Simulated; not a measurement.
# The self-interstitial Al_i (8-fold void) in Al2O3 (R-3c) at charge +1, part 2 of 2

One charge state (+1) of a self-interstitial in Al2O3 (R-3c), run in a cell of 80 host atoms with 1 Al put in.

Plane-wave PAW DFT, PBEsol; relaxation and single points of a defect supercell at fixed charge in a uniform background.

So far: Starting point; Relaxing the atoms, PBEsol.

### Step 3. Levels and charges at this geometry

Level of this step: plane-wave PAW DFT, PBEsol; single point of a charged defect supercell on the structure relaxed with PBEsol.

The relaxed structure is kept and the sampling changed to a 2×2×2 shifted mesh. This run also reports how far each state near the gap is spread.

The sampling is now a 2×2×2 shifted mesh.

Input file qp1.point/input.yaml:

```yaml
crystal:
  checkpoint: "../qp1.relax.run"
  host: checkpoint
total_charge: 1
basis:
  ecutwfc: 420
  xc_grid: 2
hamiltonian:
  xc: pbesol
kpoints:
  mp_grid: { grid: [2, 2, 2], shift: [0.5, 0.5, 0.5] }
scf:
  occupations: { method: fermi_dirac, width: 0.01 }
  max_iter: 60
output:
  forces: true
  eigenvalues: true
  charged_corrections:
    epsilon: [3.3, 3.3, 3.26]
    static_epsilon: [9.72, 9.72, 11.81]
    defect_position: [0.494839, 0.495925, 0.009237]
  eigenstates: { localisation: true }
  populations: true
  band_densities: [{ bands: [v1, v1] }, { bands: [c1, c1] }]
  write_density: true
  write_potential: true
  volumetric_format: npy
checkpoint:
  read: "../qp1.relax.run"
  write: "../qp1.point.run"
  compress: false
  write_wavefunctions: false
  write_every: 100000
```

Command:

```console
$ dft run input.yaml --threads 8 --pin off --max-ram 22609MiB --backend cpu --events-out ev --progress --plain --runs-dir out
```

Numbers of over 12 decimals in the logs are rounded to 6 here.

Output:

```text
[...]
Warning: at least one further symmetry operation maps every atom of the structure, as the run holds it, onto an atom to within 3.56e-5 (fractional), and is not used: no operation is sought that the atoms, as the run holds them, miss by more than 2.00e-5, [...]
crystal.checkpoint: the structure is that of <dir>, a `relax` run, at its step 7: its result, under pbesol at a charge of 1 e; 81 atoms read, 0 with a starting moment; crystal.structure_sha256 for this input is
[...]
Crystal: 81 atoms, lattice volume = 684.980 Å³
Basis set: ecut = 420 eV, 13367 PW (Γ), exchange–correlation on 144×144×144 points (8 copies of the dense FFT grid, shifted against one another)
Bands: 274, of which v1, the nominal top of the filled ones, is band 193 counted from 1 (192 counted from 0)
Symmetry: 1 space group operations
[...]
k-points: 4 of 8 (time reversal used)
[...]
iter 1 solved again at ethr=5.13e-6 eV; its pass at ethr=3.10e-3 eV (dr2=1.98e-2 eV) is discarded
[...]
SCF iter   7: F=-44357.046907 eV  HF=-44357.046907 eV  |F-HF|=8.80e-10  |Δ(HF+E_count)|=   5.54e-8  Δρ=1.42e-6  dr2=1.25e-8  ethr=2.59e-11  ⟨swp⟩=6.8  Hψ=6049  notcnv=0
SCF 1 converged in 7 iterations: F = -44357.046907 eV  dr2 = 1.25e-8
[...]
SCF converged after 7 iterations
Free energy (F): -44357.046907 eV
[...]
Internal energy: -44357.046907 eV  (E = F + TS)
E sigma→0 (E₀):  -44357.046907 eV
Fermi energy:    15.040622 eV
[...]
--- Forces (eV/Å), atoms counted from 1 ---
  atom   1  Al     0.00288208     0.10049505     0.00930983
  atom   2  Al    -0.00106512     0.06339189    -0.01213542
  [... 7 atoms left out ...]
  atom  10  O     -0.08940950    -0.10620078    -0.02020198
  [... 1 atom left out ...]
  atom  12  Al     0.00112249    -0.00027929     0.00757364
  [... 15 atoms left out ...]
  atom  28  O     -0.13536337     0.02463752     0.02166712
  [... 7 atoms left out ...]
  atom  36  O     -0.04713976     0.12883936    -0.02091694
  [... 10 atoms left out ...]
  atom  47  O      0.04909767    -0.12936711     0.02077886
  [... 11 atoms left out ...]
  atom  59  O      0.13519088    -0.02388220    -0.02194707
  [... 3 atoms left out ...]
  atom  63  Al    -0.00045059     0.00042578    -0.00733170
  [... 11 atoms left out ...]
  atom  75  O      0.08864707     0.10664351     0.02099017
  [... 5 atoms left out ...]
  atom  81  Al    -0.00119473     0.00059200     0.00020462
  max |Σ_I F_I| component: 2.24e-7 eV/Å
[...]
F Makov-Payne    = n/a  (the rows are of the electrons' constant alone; dft place-levels tells what screens the charge)
[...]
--- Band table (eV) ---
[...]
[... further k-points left out ...]
--- Löwdin populations: 81 sites ---
  site symbol       q [e]
     0     Al      1.7493
     1     Al      1.7402
  [... 7 atoms left out ...]
     9      O      6.7502
  [... 1 atom left out ...]
    11     Al      1.7731
  [... 15 atoms left out ...]
    27      O      6.7502
  [... 7 atoms left out ...]
    35      O      6.7502
  [... 10 atoms left out ...]
    46      O      6.7502
  [... 11 atoms left out ...]
    58      O      6.7502
  [... 3 atoms left out ...]
    62     Al      1.7731
  [... 11 atoms left out ...]
    74      O      6.7502
  [... 5 atoms left out ...]
    80     Al      1.7909
  spilling = 0.008150 (of n_electrons = 386.000000)
--- Band densities, each state counted as filled ---
  window                                       electrons  max residual (eV)  cut levels
  bands: [v1, v1]                               2.000000             1.6e-9           0
  bands: [c1, c1]                               2.000000             1.5e-4           0
```

It took 42 s on 8 threads of Arm Neoverse V2, shared host; peak memory 3.7 GiB; 5.3 min of CPU time.

In the SCF lines HF is the Harris–Foulkes energy and dr2 the Hartree energy of the density residual, in eV; the loop may stop once dr2 is under the threshold and the program's other checks hold. Hψ counts applications of the Hamiltonian.

Under PBEsol at a 2×2×2 shifted mesh the largest force component on this structure is 0.14 eV/Å, so it isn't at rest in these settings.

States next to the filling edge at the first k-point, on the run's own zero (eigenstates.tsv). The participation number counts the atoms that a state is spread over, of 81; bands count from 0.

```csv
spin,band,energy (eV),occupation,participation,largest share on,share
both,187,7.486,2.00,33.5,O37,0.07
both,188,7.544,2.00,25.9,O38,0.11
both,189,7.544,2.00,25.9,O30,0.10
both,190,7.681,2.00,40.5,O55,0.05
both,191,7.681,2.00,40.5,O49,0.05
both,192,13.900,2.00,78.1,O10,0.02
both,193,15.362,0.00,77.1,O10,0.02
both,194,16.107,0.00,50.5,Al12,0.04
both,195,16.522,0.00,63.8,Al12,0.03
both,196,16.581,0.00,50.7,O47,0.04
both,197,16.581,0.00,50.7,O59,0.04
```

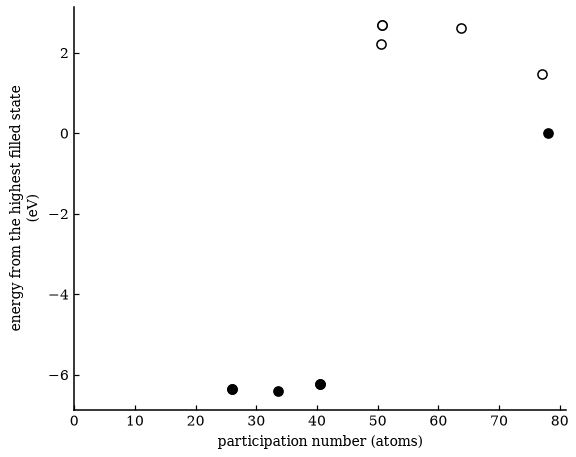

States next to the filling edge at the first k-point: energy against spread. Filled marks are occupied, open marks empty.

Under PBEsol at the first k-point of a 2×2×2 shifted mesh, the highest filled state is spread over 78 of 81 atoms, and the lowest empty one, 1.46 eV above it, is spread over 77 of 81 atoms.

Löwdin populations of the atoms near the centre, and their excess over far atoms of the same element, which can also hold differences between inequivalent host sites (the log counts sites from 0):

```csv
atom,distance from the centre (Å),electrons,excess
Al81,0.08,1.791,0.049
O47,1.82,6.750,-0.030
O10,1.82,6.750,-0.030
O28,1.87,6.750,-0.030
O59,1.88,6.750,-0.030
O75,1.93,6.750,-0.030
O36,1.93,6.750,-0.030
Al63,2.32,1.773,0.031
```

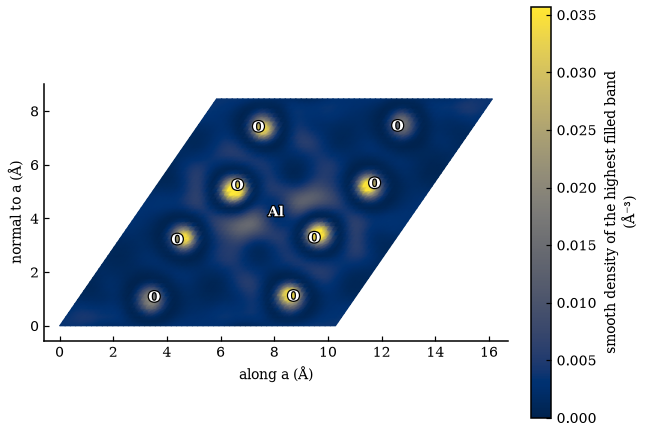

Smooth density of the highest filled band in the ac plane at fractional y = 0.496, through the centre, with atoms of O and Al within 0.45 Å of it.

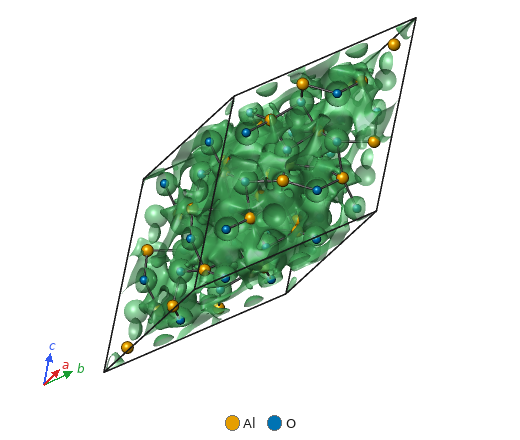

Surface of smooth density of the highest filled band = 0.0025 Å⁻³, which holds about 70 % of the integral of its size. Bonds to atoms that aren't drawn are left out.

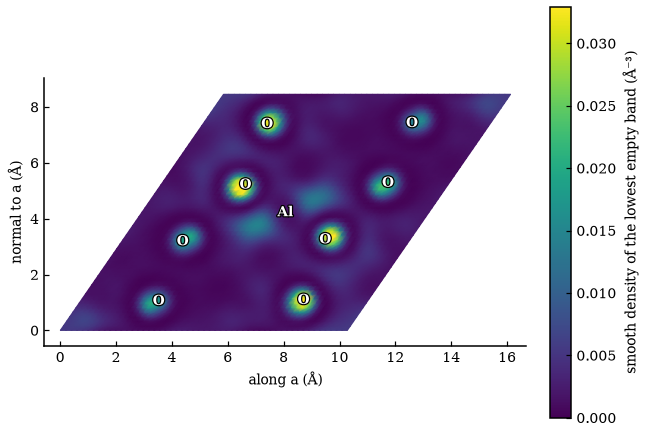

Smooth density of the lowest empty band in the ac plane at fractional y = 0.496, through the centre, with atoms of O and Al within 0.45 Å of it.

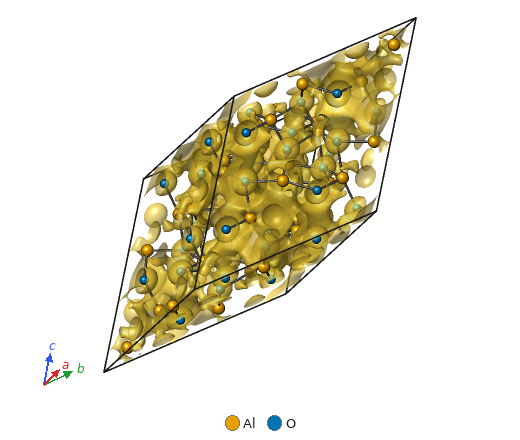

Surface of smooth density of the lowest empty band = 0.0025 Å⁻³, which holds about 70 % of the integral of its size. Bonds to atoms that aren't drawn are left out.

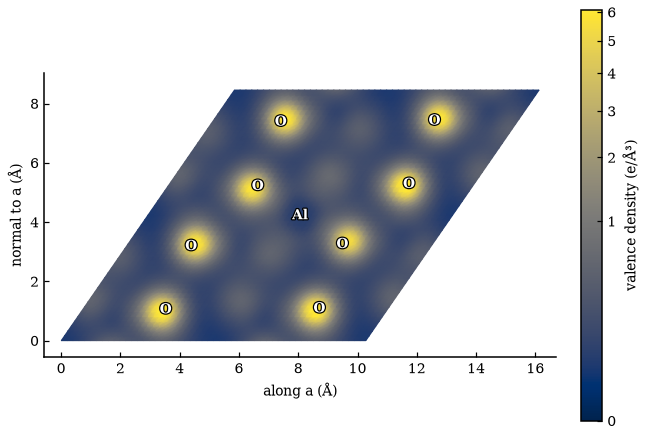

Valence density in the ac plane at fractional y = 0.496, through the centre, with atoms of O and Al within 0.45 Å of it. It is the smooth field of the valence electrons, not physical close to the nuclei. The colour scale is stretched toward low values.

### Step 4. A variation

The first relaxation is repeated from another random start, with a change in its input.

Input file qp1.try0/input.yaml:

```yaml
crystal:
  lattice:
    - [2.38693371, 1.37809682, 4.33826903]
    - [-2.38693371, 1.37809682, 4.33826903]
    - [0.0, -2.75619364, 4.33826903]
  atoms:
    - { symbol: Al, position: [0.64792089, 0.64792089, 0.64792089] }
    - { symbol: Al, position: [0.85207911, 0.85207911, 0.85207911] }
    - { symbol: Al, position: [0.14792089, 0.14792089, 0.14792089] }
    - { symbol: Al, position: [0.35207911, 0.35207911, 0.35207911] }
    - { symbol: O, position: [0.44414023, 0.05585977, 0.75] }
    - { symbol: O, position: [0.94414023, 0.25, 0.55585977] }
    - { symbol: O, position: [0.05585977, 0.75, 0.44414023] }
    - { symbol: O, position: [0.75, 0.44414023, 0.05585977] }
    - { symbol: O, position: [0.25, 0.55585977, 0.94414023] }
    - { symbol: O, position: [0.55585977, 0.94414023, 0.25] }
  supercell: [2, 2, 2]
  defects:
    - { interstitial: { symbol: Al, position: [0.494839, 0.495925, 0.009237] } }
total_charge: 1
basis:
  ecutwfc: 420
  xc_grid: 2
hamiltonian:
  xc: pbesol
kpoints:
  mp_grid: { grid: [1, 1, 1], shift: [0.25, 0.25, 0.25] }
scf:
  occupations: { method: gaussian, width: 0.2 }
  max_iter: 60
output:
  forces: true
  charged_corrections:
    epsilon: [3.3, 3.3, 3.26]
    static_epsilon: [9.72, 9.72, 11.81]
    defect_position: [0.494839, 0.495925, 0.009237]
relax:
  f_tol: 0.02
  max_steps: 40
  random_displacement: { amplitude: 0.05, seed: 5393 }
```

Output:

```text
[...]
Crystal: 81 atoms, lattice volume = 684.980 Å³
Basis set: ecut = 420 eV, 13367 PW (Γ), exchange–correlation on 144×144×144 points (8 copies of the dense FFT grid, shifted against one another)
Bands: 274, of which v1, the nominal top of the filled ones, is band 193 counted from 1 (192 counted from 0)
Symmetry: 1 space group operations
k-points: 1
[...]
SCF iter   1: F=—  HF=-44350.381822 eV  |F-HF|=—  |Δ(HF+E_count)|=         —  Δρ=1.16e-2  dr2=8.29e-1  ethr=1.77e-3  ⟨swp⟩=9.0  Hψ=1461  notcnv=0  defer=8
[...]
SCF iter   6: F=-44350.157407 eV  HF=-44350.157411 eV  |F-HF|=4.52e-6  |Δ(HF+E_count)|=   1.48e-5  Δρ=3.25e-5  dr2=8.95e-6  ethr=2.59e-9  ⟨swp⟩=4.0  Hψ=809  notcnv=0
SCF 1 converged in 6 iterations: F = -44350.157407 eV  dr2 = 8.95e-6
[...]
relax step   1: F+E_penalty+E_count = -44350.15740680 eV  Δ(F+E_penalty+E_count) = +0.000e0 eV  max|allowed force component| = 1.540e1 eV/Å  Δτ_max = 0.0000 Å  (6 SCF iters, dr2 threshold 1.00e-5 eV, accepted)
[...]
relax step   2: F+E_penalty+E_count = -44354.96596965 eV  Δ(F+E_penalty+E_count) = -4.809e0 eV  max|allowed force component| = 7.466e0 eV/Å  Δτ_max = 0.1720 Å  (6 SCF iters, dr2 threshold 1.00e-4 eV, accepted)
[...]
relax step   5: F+E_penalty+E_count = -44358.05681446 eV  Δ(F+E_penalty+E_count) = -7.748e-3 eV  max|allowed force component| = 3.929e-2 eV/Å  Δτ_max = 0.0100 Å  (5 SCF iters, dr2 threshold 4.12e-6 eV, accepted)
[...]
[... 7 atoms left out ...]
  atom  10  O      0.00097630    -0.00073275     0.00032725
  [... 1 atom left out ...]
  atom  12  Al    -0.00020784     0.00014762     0.00419392
  [... 15 atoms left out ...]
  atom  28  O     -0.00016528    -0.00119623    -0.00013116
  [... 7 atoms left out ...]
  atom  36  O     -0.00100664    -0.00033217     0.00040971
  [... 10 atoms left out ...]
  atom  47  O      0.00121944     0.00036654    -0.00037654
  [... 11 atoms left out ...]
  atom  59  O     -0.00006080     0.00094996     0.00073093
  [... 3 atoms left out ...]
  atom  63  Al    -0.00027457     0.00010963    -0.00377499
  [... 11 atoms left out ...]
  atom  75  O     -0.00076803     0.00054049    -0.00043762
  [... 5 atoms left out ...]
  atom  81  Al    -0.00060909     0.00005422    -0.00043351
  max |Σ_I F_I| component: 2.67e-6 eV/Å
[...]
--- Band table (eV) ---
[...]
--- Relaxed structure (6 steps of the walk, 6 accepted, 0 SCFs on fresh bases) ---
  F+E_penalty+E_count = -44358.05704525 eV   max|allowed force component| = 4.194e-3 eV/Å
  atoms:
    - { symbol: Al, position: [0.317362, 0.317866, 0.332849] }
    - { symbol: Al, position: [0.423677, 0.427120, 0.428592] }
[...]
- { symbol: O, position: [0.294163, 0.464537, 0.116343] }
    [... 1 atom left out ...]
    - { symbol: Al, position: [0.409655, 0.410783, 0.911025] }
[...]
- { symbol: O, position: [0.383081, 0.705026, 0.035999] }
[...]
- { symbol: O, position: [0.463419, 0.616106, 0.795513] }
[...]
- { symbol: O, position: [0.534652, 0.384199, 0.205261] }
    [... 11 atoms left out ...]
    - { symbol: O, position: [0.614995, 0.295275, 0.964767] }
    [... 3 atoms left out ...]
    - { symbol: Al, position: [0.588397, 0.589532, 0.089759] }
    [... 11 atoms left out ...]
    - { symbol: O, position: [0.703913, 0.535773, 0.884430] }
    [... 5 atoms left out ...]
    - { symbol: Al, position: [0.499047, 0.500147, 0.000383] }
[key lines of the parts left out:]
SCF converged after 5 iterations
Free energy (F): -44358.057045 eV
Fermi energy:    14.624405 eV
```

The job ended after 29 s (8 threads; peak memory 1.4 GiB; 3.5 min of CPU time).

What was changed: wide smearing. The energy stays within 0.1 meV, so this change doesn't matter here.

From the caveats of place-levels on the PBEsol run of this state at a 2×2×2 shifted mesh, each cut to its opening words:

- charge +1: it parts from the run at its places by a charge that spreads by about 3.8 Å along one vector (1.4 Å or more is wide), by its potential at epsilon [3.3, 3.3, [...]
- charge +1: a band-filling correction moves a carrier to the host's band edge, which changes its energy by -0.151 eV
- charge +1: its displacements don't fall off away from the defect: farther atoms stand 0.029 Å off the host's places

### Step 5. Summary of results

```yaml
charge: +1
total_moment: none, the run has no spin polarisation
energy_gained_in_the_first_finished_relaxation_of_this_state_as_set_up: 7.54 eV, from the start as set up
largest_displacement_from_the_places_given_at_the_start: 0.40 Å
neighbours_of_al81: O 1.87, O 1.87, O 1.87, O 1.87, O 1.88, O 1.88 Å
highest_filled_state_at_the_first_k_point: spread over 78 of 81 atoms
lowest_empty_state_at_the_first_k_point: 1.46 eV above it, spread over 77 of 81 atoms
```

**Reading.** At charge +1 the cell relaxes by 7.54 eV from its start (a figure that depends in part on that start) in its first finished relaxation; after the last one (PBEsol) atoms stand up to 0.40 Å from the places given at the start; at the first k-point the highest filled state is spread over 78 of 81 atoms and the lowest empty one lies 1.46 eV above it. place-levels (PBEsol) holds charge +1 at 0 μB, and puts (+2/+1) at 6.04 eV (with band filling) (no change of the lowest state) and (+1/0) at 5.50 eV (with band filling) (no change of the lowest state) above the valence top, with a gap of 6.03 eV. The energy fell by 7.545 eV from the randomly displaced start; against the sites as typed, Al12 ends farthest off, by 0.40 Å, once the mean shift is taken out. Against a neutral run at the same places, place-levels reads the difference in charge as wide (3.75 Å where it is widest against the cell, wide from 1.36 Å); the carrier so read can be that of either run. Under PBEsol at a 2×2×2 shifted mesh, the place-levels run that reads this state adds a band-filling term of -0.15 eV, which it does where it finds carriers beyond a band edge of the host. What this leaves open: PBEsol makes the gap too small and tends to spread out bound carriers; force components of up to 0.14 eV/Å remain in a run at the final settings.

[Logs are printed without paths, hosts, clocks, repeated set-up lines and the standing remarks that a program may print on its own settings, such as how far it seeks lower states.]

[Hosts, paths, dates, database ids (printed as entryN), source tags and the programs' standing remarks are cut or masked in the printed files.]

[A defect's name tells the site on which it was built; relaxed atoms can leave that site.]

[For some hosts the program warned that the k-mesh of the response run may be too coarse for force constants and the static dielectric constant; such warnings are not shown here.]
